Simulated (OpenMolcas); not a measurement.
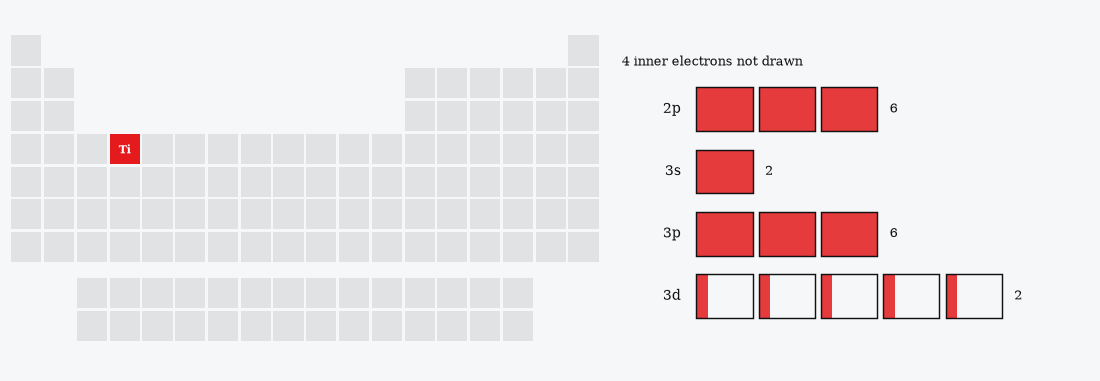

Left, the place of titanium in the periodic table; right, the outer shells of the leading configuration of the lowest level: a box for each of the 2l + 1 orbitals, shaded by the share of the shell that is filled, with the electron count at the right.

**Multiconfigurational calculation, with input and output: Ti²⁺**

System: Ti²⁺, among 6 point charges of −1.5 e at 1.93 Å, octahedron (Oh), whose field is part of the energies.
Method: state-averaged SS-CASPT2, IPEA shift 0.25, imaginary shift 0.1 hartree, closed shells 3s 3p correlated, active space 2 electrons in the shell 3d, basis ANO-RCC-VDZP, DKH2 scalar Hamiltonian, spin-orbit coupling by RASSI with atomic mean-field integrals (OpenMolcas).

### Input file
```
&GATEWAY
Coord
1

Ti 0.0 0.0 0.0
Basis=ANO-RCC-VDZP
Group=XYZ
NoMove
AngMom=0.0 0.0 0.0
AMFI
XField
3 Angstrom 0
1.930000 0.000000 0.000000 -1.500000
0.000000 1.930000 0.000000 -1.500000
0.000000 0.000000 1.930000 -1.500000
&SEWARD
&RASSCF
FileOrb=start.orb
Symmetry=1
Spin=3
nActEl=2 0 0
Inactive=3 6
Ras2=5 0
CIRoot=10 10 1
SDav=10
CIMx=300
Iter=120 100
PrWF=0.3
OrbListing=Nothing
MaxOrb=0
>>> COPY $Project.JobIph JOB001
&RASSCF
FileOrb=start.orb
Symmetry=1
Spin=1
nActEl=2 0 0
Inactive=3 6
Ras2=5 0
CIRoot=15 15 1
SDav=15
CIMx=300
Iter=120 100
PrWF=0.3
OrbListing=Nothing
MaxOrb=0
>>> COPY $Project.JobIph JOB002
&RASSI
NrOfJobIphs=2 10 15
1 2 3 4 5 6 7 8 9 10
1 2 3 4 5 6 7 8 9 10 11 12 13 14 15
IphNames
JOB001
JOB002
EJob
SpinOrbit
DIPRint=1.0
SOCoupling=1000.0
Subsets=2
Property=9
'ANGMOM' 1 'ANGMOM' 2 'ANGMOM' 3 'MLTPL  1' 1 'MLTPL  1' 2 'MLTPL  1' 3
'AMFI' 1 'AMFI' 2 'AMFI' 3
SOProperty=3
'ANGMOM' 1 'ANGMOM' 2 'ANGMOM' 3
>>> COPY JOB001 $Project.JobIph
&CASPT2
Multistate=10 1 2 3 4 5 6 7 8 9 10
NoMult
Frozen=2 3
IPEA=0.25
Imaginary=0.1
MaxIter=60
WThr=0.0 0.3 0.05
PrWF=0.5
NoMix
>>> COPY JOB002 $Project.JobIph
&CASPT2
Multistate=15 1 2 3 4 5 6 7 8 9 10 11 12 13 14 15
NoMult
Frozen=2 3
IPEA=0.25
Imaginary=0.1
MaxIter=60
WThr=0.0 0.3 0.05
PrWF=0.5
NoMix
```

The file start.orb holds starting orbitals from an earlier step. A driver script formed the levels outside the program, from RASSI's spin-orbit matrix and the CASPT2 energies (for multi-state variants, the effective Hamiltonian), averaged over the components of each term or state. The log and the time are those of the CASPT2 step.

Command:
```bash
OMP_NUM_THREADS=1 MOLCAS_MEM=1689 MOLCAS_PROJECT=a pymolcas a.inp > a.log  # once for each step of the input, in one work folder
```

### Log (extracts)
```
--- CASPT2 ---
Orbital specifications:
      -----------------------

      Symmetry species                           1   2
                                                ag  au
      Frozen orbitals                            2   3
      Inactive orbitals                          1   3
      Active orbitals                            5   0
      Secondary orbitals                         7  13
      Deleted orbitals                           0   0
      Number of basis functions                 15  19
Type of calculation                        SS-CASPT2
      Fock operator                              state-specific
      IPEA shift                                 0.25
      Real shift                                 0.00
      Imaginary shift                            0.10
      The input orbitals will be transformed to quasi-canonical
Reference energy:        -857.0453615608
      E2 (Non-variational):      -0.2393511193
      Shift correction:          -0.0001739415
      E2 (Variational):          -0.2395250608
      Total energy:            -857.2848866216
      Residual norm:              0.0000005457
      Reference weight:           0.94938
      Contributions to the CASPT2 correlation energy
      Active & Virtual Only:         -0.0084540997
      One Inactive Excited:          -0.0766311867
      Two Inactive Excited:          -0.1542658330
Reference energy:        -857.0453615608
      E2 (Non-variational):      -0.2386458007
      Shift correction:          -0.0001682952
      E2 (Variational):          -0.2388140959
      Total energy:            -857.2841756567
      Residual norm:              0.0000005694
      Reference weight:           0.94985
      Contributions to the CASPT2 correlation energy
      Active & Virtual Only:         -0.0083420135
      One Inactive Excited:          -0.0761191483
      Two Inactive Excited:          -0.1541846390
::    CASPT2 Root  1     Total energy:   -857.28488662
::    CASPT2 Root  2     Total energy:   -857.28417566
::    CASPT2 Root  3     Total energy:   -857.28417522
::    CASPT2 Root  4     Total energy:   -857.23416583
::    CASPT2 Root  5     Total energy:   -857.23422845
::    CASPT2 Root  6     Total energy:   -857.23397565
::    CASPT2 Root  7     Total energy:   -857.19617295
::    CASPT2 Root  8     Total energy:   -857.19617371
::    CASPT2 Root  9     Total energy:   -857.19472292
::    CASPT2 Root 10     Total energy:   -857.17493091
--- CASPT2 ---
Orbital specifications:
      -----------------------

      Symmetry species                           1   2
                                                ag  au
      Frozen orbitals                            2   3
      Inactive orbitals                          1   3
      Active orbitals                            5   0
      Secondary orbitals                         7  13
      Deleted orbitals                           0   0
      Number of basis functions                 15  19
Type of calculation                        SS-CASPT2
      Fock operator                              state-specific
      IPEA shift                                 0.25
      Real shift                                 0.00
      Imaginary shift                            0.10
      The input orbitals will be transformed to quasi-canonical
Reference energy:        -856.9961438347
      E2 (Non-variational):      -0.2485862590
      Shift correction:          -0.0002871870
      E2 (Variational):          -0.2488734460
      Total energy:            -857.2450172807
      Residual norm:              0.0000007971
      Reference weight:           0.94348
      Contributions to the CASPT2 correlation energy
      Active & Virtual Only:         -0.0146066584
      One Inactive Excited:          -0.0762240841
      Two Inactive Excited:          -0.1577555165
Reference energy:        -856.9961438347
      E2 (Non-variational):      -0.2488450244
      Shift correction:          -0.0003213672
      E2 (Variational):          -0.2491663916
      Total energy:            -857.2453102262
      Residual norm:              0.0000000944
      Reference weight:           0.94338
      Contributions to the CASPT2 correlation energy
      Active & Virtual Only:         -0.0146832341
      One Inactive Excited:          -0.0764098018
      Two Inactive Excited:          -0.1577519885
::    CASPT2 Root  1     Total energy:   -857.24501728
::    CASPT2 Root  2     Total energy:   -857.24531023
::    CASPT2 Root  3     Total energy:   -857.24502688
::    CASPT2 Root  4     Total energy:   -857.24222642
::    CASPT2 Root  5     Total energy:   -857.24219974
::    CASPT2 Root  6     Total energy:   -857.20507997
::    CASPT2 Root  7     Total energy:   -857.18555423
::    CASPT2 Root  8     Total energy:   -857.18485908
::    CASPT2 Root  9     Total energy:   -857.18557951
::    CASPT2 Root 10     Total energy:   -857.17414321
::    CASPT2 Root 11     Total energy:   -857.17452201
::    CASPT2 Root 12     Total energy:   -857.17246268
::    CASPT2 Root 13     Total energy:   -857.12057516
::    CASPT2 Root 14     Total energy:   -857.12056831
::    CASPT2 Root 15     Total energy:   -857.06393137
```

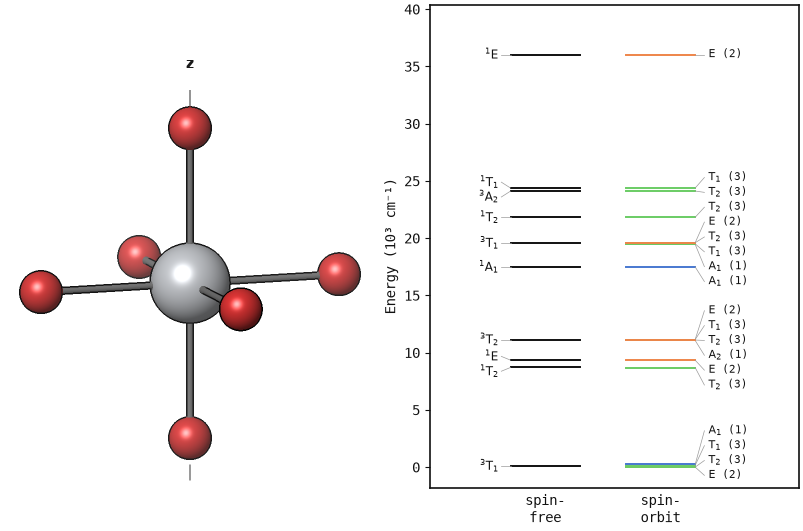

Ti²⁺ (3d²) among 6 point charges of −1.5 e at 1.93 Å, arranged as: octahedron (Oh), with its levels. Labels give the representation in O, Td, D4 or D3 as the site allows (double group for half-integer spin) where it could be assigned and, in brackets, the degeneracy; spin-free states, where drawn, share the zero of the spin-orbit levels. The ground level is E, doubly degenerate, 100 % from states of spin multiplicity 3. Its principal g values are all close to zero. The next level lies at 2.3 cm⁻¹ (T₂). The lowest spin-free state is ³T₁, from the free-ion F term; of the same spin there follow at 11,000 cm⁻¹ (³T₂), 19,500 cm⁻¹ (³T₁) and 24,000 cm⁻¹ (³A₂) above it.

### Results in brief

- outcome: converged; degenerate states are split by up to 452 cm⁻¹
- energy of the lowest spin-free term: −857.28441 hartree
- energy of the lowest spin-orbit level: −857.28478 hartree
- CASPT2 correlation energy: −0.2391 hartree
- largest spread among components of a term: 452.0 cm⁻¹
- lowest reference weight: 0.931
- hardware: 1 thread of Arm Neoverse V1, 24 GiB of memory available, shared host
- wall time: 2 s
- peak memory: 0.35 GiB

### Remarks

The components of ¹T1, which symmetry makes degenerate, are split by 452 cm⁻¹ in CASPT2, and those of 5 more by over 50 cm⁻¹. This is an artefact; the levels of such states rest on averages and are uncertain by about as much. Limits: point charges lack covalency, field too small at true ligand charges.
